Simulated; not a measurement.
# NH3S (triplet): one geometry, many settings at distance N1–H4 along a hydrogen transfer = 1.637 Å

Aim: run NH3S (triplet) at one geometry under a spread of methods and options, and see what each costs and gives.

Program: an electronic-structure code, Gaussian basis. Level of theory: the settings change from run to run. These are calculated values, not measurements.

9 further runs of the same task are left out: 1 for a mislabelled method, 8 that didn't finish.

## (1) The system

The geometry derives from fragments relaxed apart (PBE0/def2-TZVP) and kept rigid, so it is no stationary point. A hydrogen atom is moved between rigid fragments.

5 atoms, charge 0, spin multiplicity 3.

Atoms are counted from 1 here; the program's logs count them from 0.

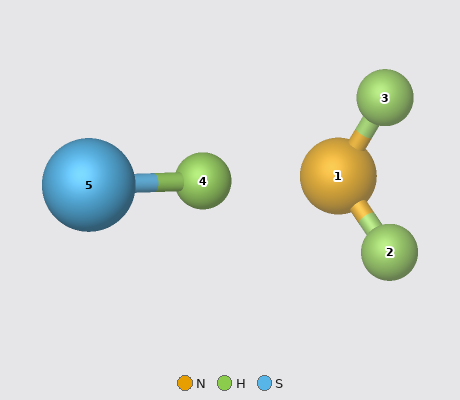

The geometry (nitrogen amber, hydrogen green, sulfur blue); atoms are numbered from 1 in the order of the file.

As a file:

```
N    -1.9918   -0.0116   -0.0181
H    -2.2891    0.9562   -0.0181
H    -2.2891   -0.4139    0.8622
H    -0.3548   -0.0116   -0.0181
S     1.0252   -0.0116   -0.0181
```

## (2) CASSCF(4,3)/cc-pVDZ

Input file in.yaml:

```yaml
crystal:
  periodic: [false, false, false]
  atoms:
    - {symbol: N, position_ang: [-1.991848, -0.011611, -0.018071]}
    - {symbol: H, position_ang: [-2.289128, 0.956222, -0.018071]}
    - {symbol: H, position_ang: [-2.289127, -0.413910, 0.862188]}
    - {symbol: H, position_ang: [-0.354848, -0.011611, -0.018072]}
    - {symbol: S, position_ang: [1.025152, -0.011610, -0.018072]}
basis:
  gaussian: {orbitals: cc-pVDZ}
magnetization: {spin_polarized: false, initial_magnetization: 2}
correlation: {active_space: {window: {electrons: 4, orbitals: 3}}}
accuracy: high
```

Run with:

```bash
$ dft run in.yaml --threads 1 --pin off --events-out ev --progress --plain --max-ram 2393MiB
```

Output:

```text
Functional definition: HF
  name "HF"
  cite "Fock, Z. Phys. 61, 126 (1930) doi:10.1007/BF01340294"
  parent pbe
  exchange = exact_x
  correlation = 0
983 factors; integrals over basis functions are off by at most 3.7e-9 eV
mean field evaluation 1: about -12337.2132 eV, gradient 3.8e1 eV
mean field evaluation 2: about -12337.2138 eV, gradient 3.9e1 eV
mean field evaluation 4: about -12338.5155 eV, gradient 2.7e1 eV
mean field evaluation 8: about -12343.7504 eV, gradient 9.5e0 eV
mean field evaluation 16: about -12344.0794 eV, gradient 5.2e-3 eV
mean field evaluation 32: about -12344.0904 eV, gradient 2.5e-2 eV
mean field evaluation 64: about -12344.0794 eV, gradient 9.5e-8 eV
mean field evaluation 96: about -12344.0794 eV, gradient 1.3e-4 eV
mean field evaluation 128: about -12344.0794 eV, gradient 7.9e-6 eV
mean field evaluation 160: about -12344.0794 eV, gradient 1.1e-5 eV
mean field evaluation 192: about -12317.2227 eV, gradient 4.2e1 eV
mean field -12344.09340502 eV, -453.6370655076 hartree, gradient 2.4e-8 eV, S^2 2.000000; 11 other end points of the search recorded, 0 dependent functions left out
reference -12344.09340502 eV, -453.6370655076 hartree; 14, 12 occupied and 33, 35 virtual orbitals, 983 factors
state -12344.09340502 eV, -453.6370655076 hartree
Total energy: -12344.09340502 eV, -453.6370655076 hartree
```

Run time: 3.8 s. Hardware: 1 thread of Arm Neoverse V2, shared host.

From the report: 9 determinants; active occupations 2.00, 1.00, 1.00. With so small a space the active step adds no correlation: the energy is the mean field's.

## (3) CCSD/6-31G*

in.yaml, as its differences from that of step 2:

```diff
@@ -9,5 +9,5 @@
 basis:
-  gaussian: {orbitals: cc-pVDZ}
-magnetization: {spin_polarized: false, initial_magnetization: 2}
-correlation: {active_space: {window: {electrons: 4, orbitals: 3}}}
-accuracy: high
+  gaussian: {orbitals: "6-31G*"}
+magnetization: {spin_polarized: true, initial_magnetization: 2}
+hamiltonian: {xc: {name: PBE}}
+correlation: {method: ccsd, electrons: outside_noble_gas, diis_vectors: 1}
```

Launched as before.

Output:

```text
Functional definition: PBE
  name "PBE"
  cite "Perdew, Burke & Ernzerhof, Phys. Rev. Lett. 77, 3865 (1996) doi:10.1103/PhysRevLett.77.3865"
  parent pbe
  parameter kappa = 0.804
  parameter beta = 0.06672455060314922
  exchange = pbe_x(kappa = kappa, mu = beta*pi^2/3)
  correlation = pbe_c(beta = beta)
399 factors; integrals over basis functions are off by at most 8.9e-4 eV
mean field evaluation 1: about -12349.3590 eV, gradient 5.0e1 eV
mean field evaluation 2: about -12349.3517 eV, gradient 5.0e1 eV
mean field evaluation 4: about -12356.4625 eV, gradient 2.4e1 eV
mean field evaluation 8: about -12360.4643 eV, gradient 2.0e1 eV
mean field evaluation 16: about -12363.4491 eV, gradient 8.9e-3 eV
mean field evaluation 32: about -12363.4410 eV, gradient 2.3e-2 eV
mean field evaluation 64: about -12363.4348 eV, gradient 2.2e-1 eV
mean field evaluation 96: about -12363.4027 eV, gradient 2.4e0 eV
mean field evaluation 128: about -12363.4400 eV, gradient 2.4e-1 eV
mean field evaluation 160: about -12343.4701 eV, gradient 2.4e1 eV
mean field -12363.44908675 eV, -454.3483736914 hartree, gradient 3.4e-9 eV, S^2 2.004801; 11 other end points of the search recorded, 0 dependent functions left out
6 core orbitals not correlated: weight in the atoms' cores, before any rotation towards them, 1.000 or more for the frozen orbitals, at most 0.000 for the correlated occupied ones
reference -12342.72950410 eV, -453.5869430730 hartree; 8, 6 occupied and 26, 28 virtual orbitals, 399 factors
second order -6.93166406 eV of doubles, -0.35923607 eV of singles
cycle   1  -7.72348705 eV  change   -4.3e-1 eV  update   6.4e-2
cycle   2  -7.92307722 eV  change   -2.0e-1 eV  update   3.0e-2
cycle   3  -7.98776827 eV  change   -6.5e-2 eV  update   1.1e-2
cycle   4  -8.02354186 eV  change   -3.6e-2 eV  update   7.4e-3
cycle   5  -8.02456979 eV  change   -1.0e-3 eV  update   3.1e-3
cycle   6  -8.02821611 eV  change   -3.6e-3 eV  update   2.6e-3
cycle   7  -8.02885417 eV  change   -6.4e-4 eV  update   1.6e-3
cycle   8  -8.03219542 eV  change   -3.3e-3 eV  update   1.2e-3
cycle   9  -8.03125747 eV  change    9.4e-4 eV  update   4.5e-4
cycle  10  -8.03156540 eV  change   -3.1e-4 eV  update   4.0e-4
cycle  11  -8.03157302 eV  change   -7.6e-6 eV  update   2.9e-4
cycle  12  -8.03196770 eV  change   -3.9e-4 eV  update   2.1e-4
cycle  13  -8.03181602 eV  change    1.5e-4 eV  update   5.9e-5
cycle  14  -8.03184868 eV  change   -3.3e-5 eV  update   4.2e-5
cycle  15  -8.03185862 eV  change   -9.9e-6 eV  update   2.8e-5
cycle  16  -8.03187420 eV  change   -1.6e-5 eV  update   1.9e-5
cycle  17  -8.03186922 eV  change    5.0e-6 eV  update   1.2e-5
Total energy: -12350.76137332 eV, -453.8821088226 hartree
```

It took 8.5 s on 1 thread of Arm Neoverse V2, shared host.

From the report: ⟨S²⟩ of the determinant 2.005 (pure triplet: 2.00); correlation -8.0319 eV; T1 0.025; largest double amplitude 0.04. The orbitals are Kohn-Sham ones, so correlation energy and T1 don't compare with those on Hartree-Fock orbitals.

## (4) HF/def2-SVP

in.yaml, as its differences from that of step 3:

```diff
@@ -9,5 +9,5 @@
 basis:
-  gaussian: {orbitals: "6-31G*"}
-magnetization: {spin_polarized: true, initial_magnetization: 2}
-hamiltonian: {xc: {name: PBE}}
-correlation: {method: ccsd, electrons: outside_noble_gas, diis_vectors: 1}
+  gaussian: {orbitals: def2-SVP}
+magnetization: {spin_polarized: false, initial_magnetization: 2}
+hamiltonian: {xc: hf}
+output: {orbitals: {seedname: orbitals}}
```

Launched as before.

Output:

```text
Functional definition: HF
  name "HF"
  cite "Fock, Z. Phys. 61, 126 (1930) doi:10.1007/BF01340294"
  parent pbe
  exchange = exact_x
  correlation = 0
461 factors; integrals over basis functions are off by at most 1.4e-3 eV
mean field evaluation 1: about -12331.9078 eV, gradient 4.1e1 eV
mean field evaluation 2: about -12331.9086 eV, gradient 4.1e1 eV
mean field evaluation 4: about -12333.8314 eV, gradient 2.7e1 eV
mean field evaluation 8: about -12338.7984 eV, gradient 1.1e1 eV
mean field evaluation 16: about -12339.2054 eV, gradient 7.4e-3 eV
mean field evaluation 32: about -12339.2197 eV, gradient 1.0e-2 eV
mean field evaluation 64: about -12330.6891 eV, gradient 2.1e1 eV
mean field evaluation 96: about -12339.2013 eV, gradient 9.1e-1 eV
mean field evaluation 128: about -12335.9686 eV, gradient 5.4e0 eV
mean field evaluation 160: about -12339.2054 eV, gradient 1.1e-5 eV
mean field -12339.21974297 eV, -453.4579617307 hartree, gradient 1.3e-6 eV, S^2 2.000000; 2 other end points of the search recorded, 0 dependent functions left out
reference -12339.21974297 eV, -453.4579617307 hartree; 14, 12 occupied and 33, 35 virtual orbitals, 461 factors
Total energy: -12339.21974297 eV, -453.4579617307 hartree
```

Wall time 0.63 s (1 thread of Arm Neoverse V2, shared host).

## (5) CCSDT on ROHF/STO-3G

in.yaml, as its differences from that of step 4:

```diff
@@ -9,5 +9,5 @@
 basis:
-  gaussian: {orbitals: def2-SVP}
+  gaussian: {orbitals: STO-3G}
 magnetization: {spin_polarized: false, initial_magnetization: 2}
-hamiltonian: {xc: hf}
-output: {orbitals: {seedname: orbitals}}
+hamiltonian: {pseudopotentials: {relativity: scalar}}
+correlation: {method: ccsdt, electrons: outside_noble_gas, diis_vectors: 1}
```

Same command.

Output:

```text
Functional definition: HF
  name "HF"
  cite "Fock, Z. Phys. 61, 126 (1930) doi:10.1007/BF01340294"
  parent pbe
  exchange = exact_x
  correlation = 0
266 factors; integrals over basis functions are off by at most 5.1e-8 eV
mean field evaluation 1: about -12227.6760 eV, gradient 9.5e0 eV
mean field evaluation 2: about -12227.7270 eV, gradient 9.6e0 eV
mean field evaluation 4: about -12228.4383 eV, gradient 7.2e-1 eV
mean field evaluation 8: about -12228.4405 eV, gradient 1.6e-3 eV
mean field evaluation 16: about -12228.4352 eV, gradient 2.0e-1 eV
mean field evaluation 32: about -12228.4362 eV, gradient 3.9e-3 eV
mean field evaluation 64: about -12228.4358 eV, gradient 1.4e-6 eV
mean field evaluation 96: about -12228.4358 eV, gradient 6.3e-6 eV
mean field evaluation 128: about -12225.4808 eV, gradient 1.0e1 eV
mean field evaluation 160: about -12228.4358 eV, gradient 1.5e-2 eV
mean field evaluation 192: about -12226.1043 eV, gradient 3.2e-4 eV
mean field evaluation 224: about -12225.9585 eV, gradient 1.1e1 eV
mean field -12228.44045645 eV, -449.3868980397 hartree, gradient 5.9e-6 eV, S^2 2.000000; 11 other end points of the search recorded, 0 dependent functions left out
mean field evaluation 256: about -12228.5680 eV, gradient 3.7e-3 eV
determinant -12228.44045645 eV, -449.3868980397 hartree, with singles and doubles -12230.46153094 eV, -449.4611711576 hartree
determinant -12228.43577061 eV, -449.3867258383 hartree, with singles and doubles -12230.45720294 eV, -449.4610121066 hartree
determinant -12226.10431237 eV, -449.3010463284 hartree, with singles and doubles -12227.95328791 eV, -449.3689949264 hartree
determinant -12228.44045645 eV, -449.3868980397 hartree, with singles and doubles -12230.46190606 eV, -449.4611849429 hartree
determinant -12228.43577061 eV, -449.3867258383 hartree, with singles and doubles -12230.45757374 eV, -449.4610257332 hartree
mean field evaluation 288: about -12228.3751 eV, gradient 3.1e-2 eV
6 core orbitals not correlated: weight in the atoms' cores, before any rotation towards them, 1.000 or more for the frozen orbitals, at most 0.000 for the correlated occupied ones
reference -12228.44045645 eV, -449.3868980397 hartree; 8, 6 occupied and 3, 5 virtual orbitals, 266 factors
second order -1.32172509 eV of doubles, -0.05400923 eV of singles
cycle   1  -1.77635891 eV  change   -4.0e-1 eV  update   5.2e-2
cycle   2  -2.00684095 eV  change   -2.3e-1 eV  update   2.3e-2
cycle   3  -2.02394348 eV  change   -1.7e-2 eV  update   8.2e-3
cycle   4  -2.03187282 eV  change   -7.9e-3 eV  update   5.2e-3
cycle   5  -2.03134482 eV  change    5.3e-4 eV  update   2.8e-3
cycle   6  -2.03070598 eV  change    6.4e-4 eV  update   1.9e-3
cycle   7  -2.03019072 eV  change    5.2e-4 eV  update   1.3e-3
cycle   8  -2.03015966 eV  change    3.1e-5 eV  update   8.2e-4
cycle   9  -2.03001062 eV  change    1.5e-4 eV  update   5.3e-4
cycle  10  -2.02990045 eV  change    1.1e-4 eV  update   3.4e-4
cycle  11  -2.02980595 eV  change    9.4e-5 eV  update   2.3e-4
cycle  12  -2.02973462 eV  change    7.1e-5 eV  update   1.6e-4
cycle  13  -2.02966086 eV  change    7.4e-5 eV  update   1.2e-4
cycle  14  -2.02960483 eV  change    5.6e-5 eV  update   8.6e-5
cycle  15  -2.02957809 eV  change    2.7e-5 eV  update   6.0e-5
cycle  16  -2.02956147 eV  change    1.7e-5 eV  update   4.4e-5
cycle  17  -2.02954638 eV  change    1.5e-5 eV  update   3.3e-5
cycle  18  -2.02953380 eV  change    1.3e-5 eV  update   2.5e-5
cycle  19  -2.02952768 eV  change    6.1e-6 eV  update   1.9e-5
cycle  20  -2.02952474 eV  change    2.9e-6 eV  update   1.5e-5
cycle  21  -2.02952231 eV  change    2.4e-6 eV  update   1.2e-5
cycle  22  -2.02952025 eV  change    2.1e-6 eV  update   9.6e-6
cycle  23  -2.02951918 eV  change    1.1e-6 eV  update   8.3e-6
cycle  24  -2.02951883 eV  change    3.5e-7 eV  update   7.1e-6
cycle  25  -2.02951858 eV  change    2.6e-7 eV  update   5.5e-6
cycle  26  -2.02951841 eV  change    1.7e-7 eV  update   4.4e-6
cycle  27  -2.02951836 eV  change    4.6e-8 eV  update   4.0e-6
cycle  28  -2.02951840 eV  change   -3.7e-8 eV  update   3.6e-6
cycle  29  -2.02951848 eV  change   -8.4e-8 eV  update   2.8e-6
cycle  30  -2.02951857 eV  change   -8.4e-8 eV  update   2.2e-6
cycle  31  -2.02951876 eV  change   -1.9e-7 eV  update   2.0e-6
cycle  32  -2.02951883 eV  change   -7.7e-8 eV  update   1.9e-6
cycle  33  -2.02951891 eV  change   -7.6e-8 eV  update   1.5e-6
Total energy: -12230.46997535 eV, -449.4614814840 hartree
Relativity: scalar
```

Wall time 0.99 s (1 thread of Arm Neoverse V2, shared host).

From the report: correlation -2.0295 eV; T1 0.017; largest double amplitude 0.07.

## (6) CCSDT(Q)/B/6-31G

in.yaml, as its differences from that of step 5:

```diff
@@ -9,5 +9,6 @@
 basis:
-  gaussian: {orbitals: STO-3G}
+  gaussian: {orbitals: 6-31G}
 magnetization: {spin_polarized: false, initial_magnetization: 2}
-hamiltonian: {pseudopotentials: {relativity: scalar}}
-correlation: {method: ccsdt, electrons: outside_noble_gas, diis_vectors: 1}
+hamiltonian: {xc: {name: r2SCAN}}
+correlation: {method: ccsdt_q_b, electrons: outside_noble_gas}
+scf: {lower_state_search: light}
```

Same command.

Output:

```text
Functional definition: r2SCAN
  name "r2SCAN"
  cite "Furness, Kaplan, Ning, Perdew & Sun, J. Phys. Chem. Lett. 11, 8208 (2020) doi:10.1021/acs.jpclett.0c02405"
  cite "Furness, Kaplan, Ning, Perdew & Sun, J. Phys. Chem. Lett. 11, 9248 (2020) doi:10.1021/acs.jpclett.0c03077"
  parent r2scan
  parameter k0 = 0.174
  parameter k1 = 0.065
  parameter a1 = 4.9479
  exchange = r2scan_x(k0 = k0, k1 = k1, a1 = a1)
  correlation = r2scan_c
604 factors; integrals over basis functions are off by at most 1.1e-7 eV
mean field evaluation 1: about -12355.0868 eV, gradient 6.5e1 eV
mean field evaluation 2: about -12355.0767 eV, gradient 6.5e1 eV
mean field evaluation 4: about -12360.6160 eV, gradient 3.4e1 eV
mean field evaluation 8: about -12367.4511 eV, gradient 3.1e0 eV
mean field evaluation 16: about -12367.5617 eV, gradient 8.0e-3 eV
mean field evaluation 32: about -12363.9285 eV, gradient 1.4e1 eV
mean field evaluation 64: about -12367.5475 eV, gradient 2.7e-3 eV
mean field evaluation 96: about -12367.5553 eV, gradient 4.3e-2 eV
mean field evaluation 128: about -12336.3430 eV, gradient 3.2e1 eV
mean field -12367.56166644 eV, -454.4995082073 hartree, gradient 1.4e-8 eV, S^2 2.000000; 7 other end points of the search recorded, 0 dependent functions left out
mean field evaluation 160: about -12341.9816 eV, gradient 2.8e0 eV
mean field evaluation 192: about -12342.2356 eV, gradient 8.4e-1 eV
6 core orbitals not correlated: weight in the atoms' cores, before any rotation towards them, 1.000 or more for the frozen orbitals, at most 0.000 for the correlated occupied ones
reference -12341.78725401 eV, -453.5523160211 hartree; 8, 6 occupied and 14, 16 virtual orbitals, 604 factors
second order -3.77119105 eV of doubles, -0.26109847 eV of singles
cycle   1  -4.30786970 eV  change   -2.7e-1 eV  update   6.4e-2
cycle   2  -4.51086392 eV  change   -2.0e-1 eV  update   3.0e-2
cycle   3  -4.62641173 eV  change   -1.2e-1 eV  update   1.2e-2
cycle   4  -4.62975646 eV  change   -3.3e-3 eV  update   4.2e-3
cycle   5  -4.63119281 eV  change   -1.4e-3 eV  update   2.4e-3
cycle   6  -4.63159613 eV  change   -4.0e-4 eV  update   1.4e-3
cycle   7  -4.63181648 eV  change   -2.2e-4 eV  update   9.4e-4
cycle   8  -4.63214847 eV  change   -3.3e-4 eV  update   7.0e-4
cycle   9  -4.63201077 eV  change    1.4e-4 eV  update   4.2e-4
cycle  10  -4.63174630 eV  change    2.6e-4 eV  update   2.2e-4
cycle  11  -4.63182995 eV  change   -8.4e-5 eV  update   1.2e-4
cycle  12  -4.63178161 eV  change    4.8e-5 eV  update   7.0e-5
cycle  13  -4.63184091 eV  change   -5.9e-5 eV  update   3.9e-5
cycle  14  -4.63184686 eV  change   -6.0e-6 eV  update   2.1e-5
cycle  15  -4.63185164 eV  change   -4.8e-6 eV  update   1.0e-5
cycle  16  -4.63185577 eV  change   -4.1e-6 eV  update   6.4e-6
cycle  17  -4.63185559 eV  change    1.8e-7 eV  update   3.6e-6
cycle  18  -4.63185543 eV  change    1.6e-7 eV  update   2.3e-6
cycle  19  -4.63185564 eV  change   -2.1e-7 eV  update   1.3e-6
perturbative correction -0.00704813 eV, -0.0002590141 hartree
Total energy: -12346.42615778 eV, -453.7227925902 hartree
```

Run time: 18 s. Hardware: 1 thread of Arm Neoverse V2, shared host.

From the report: correlation -4.6389 eV; T1 0.021; largest double amplitude 0.05. The orbitals are Kohn-Sham ones, so correlation energy and T1 don't compare with those on Hartree-Fock orbitals.

## (7) BCCD/6-31G*

in.yaml, as its differences from that of step 6:

```diff
@@ -9,6 +9,6 @@
 basis:
-  gaussian: {orbitals: 6-31G}
+  gaussian: {orbitals: "6-31G*"}
 magnetization: {spin_polarized: false, initial_magnetization: 2}
-hamiltonian: {xc: {name: r2SCAN}}
-correlation: {method: ccsdt_q_b, electrons: outside_noble_gas}
-scf: {lower_state_search: light}
+hamiltonian: {xc: {name: PBE0}}
+correlation: {method: bccd, electrons: valence}
+output: {forces: true}
```

Launched as before.

Output:

```text
Functional definition: PBE0
  name "PBE0"
  cite "Adamo & Barone, J. Chem. Phys. 110, 6158 (1999) doi:10.1063/1.478522"
  cite "Perdew, Burke & Ernzerhof, Phys. Rev. Lett. 77, 3865 (1996) doi:10.1103/PhysRevLett.77.3865"
  parent pbe
  parameter a = 0.25
  parameter kappa = 0.804
  parameter beta = 0.06672455060314922
  exchange = (1 - a)*pbe_x(kappa = kappa, mu = beta*pi^2/3) + a*exact_x
  correlation = pbe_c(beta = beta)
399 factors; integrals over basis functions are off by at most 8.9e-4 eV
mean field evaluation 1: about -12353.2647 eV, gradient 6.1e1 eV
mean field evaluation 2: about -12353.2696 eV, gradient 6.1e1 eV
mean field evaluation 4: about -12357.8571 eV, gradient 3.3e1 eV
mean field evaluation 8: about -12364.3723 eV, gradient 2.8e0 eV
mean field evaluation 16: about -12364.4049 eV, gradient 5.6e-3 eV
mean field evaluation 32: about -12364.4111 eV, gradient 7.3e-1 eV
mean field evaluation 64: about -12364.4183 eV, gradient 1.8e-1 eV
mean field -12364.41837315 eV, -454.3839943094 hartree, gradient 2.2e-9 eV, S^2 2.000000; 3 other end points of the search recorded, 0 dependent functions left out
mean field evaluation 96: about -12342.4271 eV, gradient 1.1e1 eV
mean field evaluation 128: about -12343.4053 eV, gradient 3.8e-3 eV
mean field evaluation 160: about -12341.1388 eV, gradient 5.5e0 eV
6 core orbitals not correlated: weight in the atoms' cores, before any rotation towards them, 1.000 or more for the frozen orbitals, at most 0.000 for the correlated occupied ones
reference -12342.87541772 eV, -453.5923052997 hartree; 8, 6 occupied and 26, 28 virtual orbitals, 399 factors
second order -6.82087690 eV of doubles, -0.30620932 eV of singles
cycle   1  -7.69960121 eV  change   -5.7e-1 eV  update   6.1e-2
cycle   2  -7.88213002 eV  change   -1.8e-1 eV  update   2.3e-2
cycle   3  -7.95067983 eV  change   -6.9e-2 eV  update   9.3e-3
cycle   4  -7.95542951 eV  change   -4.7e-3 eV  update   3.3e-3
cycle   5  -7.95478470 eV  change    6.4e-4 eV  update   1.8e-3
cycle   6  -7.95464717 eV  change    1.4e-4 eV  update   1.1e-3
cycle   7  -7.95503011 eV  change   -3.8e-4 eV  update   8.0e-4
cycle   8  -7.95509359 eV  change   -6.3e-5 eV  update   5.0e-4
cycle   9  -7.95497448 eV  change    1.2e-4 eV  update   2.4e-4
cycle  10  -7.95492617 eV  change    4.8e-5 eV  update   1.1e-4
cycle  11  -7.95493208 eV  change   -5.9e-6 eV  update   6.2e-5
cycle  12  -7.95491582 eV  change    1.6e-5 eV  update   3.5e-5
cycle  13  -7.95492079 eV  change   -5.0e-6 eV  update   1.5e-5
cycle  14  -7.95492098 eV  change   -1.9e-7 eV  update   7.1e-6
cycle  15  -7.95492273 eV  change   -1.7e-6 eV  update   3.0e-6
cycle  16  -7.95492254 eV  change    1.8e-7 eV  update   1.3e-6
cycle  17  -7.95492231 eV  change    2.3e-7 eV  update   4.8e-7
cycle  18  -7.95492224 eV  change    7.7e-8 eV  update   2.2e-7
cycle  19  -7.95492225 eV  change   -1.7e-8 eV  update   1.2e-7
cycle  20  -7.95492226 eV  change   -1.1e-8 eV  update   5.4e-8
cycle  21  -7.95492228 eV  change   -1.1e-8 eV  update   2.9e-8
cycle  22  -7.95492228 eV  change   -6.9e-9 eV  update   1.8e-8
cycle  23  -7.95492228 eV  change    5.8e-9 eV  update   1.4e-8
cycle  24  -7.95492227 eV  change    1.0e-8 eV  update   1.1e-8
cycle  25  -7.95492226 eV  change    3.9e-9 eV  update   9.2e-9
cycle  26  -7.95492226 eV  change    4.0e-9 eV  update   7.8e-9
cycle  27  -7.95492225 eV  change    3.1e-9 eV  update   6.8e-9
the calculation of the forces begins
the multipliers restart with 30 DIIS vectors
Total energy: -12350.83033997 eV, -453.8846433005 hartree
Atom 0 at    -1.991848    -0.011611    -0.018071 Å, force    -0.200422    -0.593327    -0.923519 eV/Å
Atom 1 at    -2.289128     0.956222    -0.018071 Å, force    -0.288342     0.758006     0.185858 eV/Å
Atom 2 at    -2.289127    -0.413910     0.862188 Å, force    -0.288342    -0.146040     0.766674 eV/Å
Atom 3 at    -0.354848    -0.011611    -0.018072 Å, force     0.305563    -0.054416    -0.084699 eV/Å
Atom 4 at     1.025152    -0.011610    -0.018072 Å, force     0.471543     0.035777     0.055686 eV/Å
Dipole moment:    -0.596742     0.196856     0.306409 e Å
```

Wall time 25 s (1 thread of Arm Neoverse V2, shared host).

From the report: correlation -7.9549 eV; largest double amplitude 0.04.

(Continued in part 2 of 2.)
